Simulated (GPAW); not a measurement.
# A spectrum of KBr on a coarse and a fine mesh

KBr, cubic, space group Fm3̄m (No. 225), with a = 6.600 Å. Two runs with LDA in GPAW differ in the mesh of k-points alone. The plot shows ε₂, with Lorentzian lines of 0.20 eV full width.

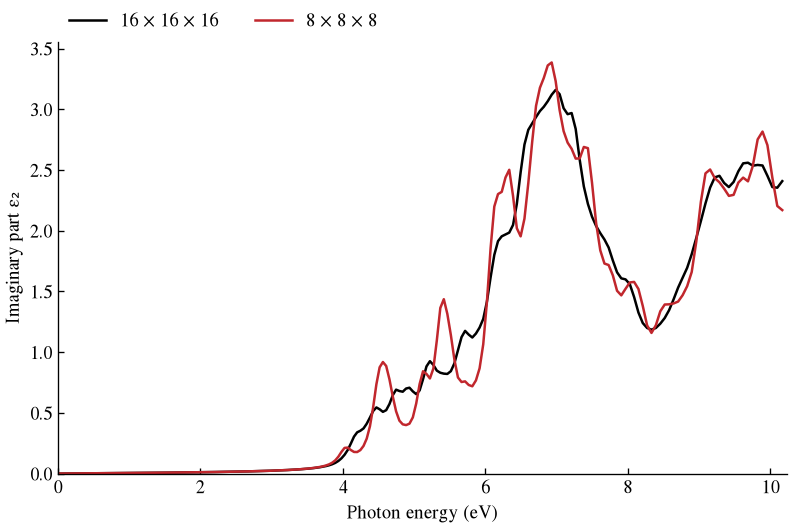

The two curves differ by up to 18 % of the tallest peak. The coarse mesh has peaks at 4.6 and 5.4 eV where the fine one gives less than two thirds of the height. With few points each transition shows as a line of its own, so such peaks belong largely to the sampling, not to the crystal. The dielectric constant ε∞ is less sensitive: 2.47 on both meshes.

Unless a measurement is named, the values are calculated.

Wall times in the study that this comes from, which may hold more runs than are used here (GPAW, LDA, KBr, 2 atoms, cutoff 450 eV), all on 1 thread of Arm Neoverse V1, shared host:

| run | k-mesh | local-field cutoff | wall time |
| --- | --- | --- | --- |
| SCF | 6×6×6 | – | 6.6 s |
| states at fixed density | 16×16×16 | – | 5.2 min |
| dielectric function | 16×16×16 | 50 eV | 38 s |
| states at fixed density | 8×8×8 | – | 77 s |
| dielectric function | 8×8×8 | 50 eV | 10 s |

Each time is that of one step. Some steps read the files of earlier runs, which need not all be listed here.
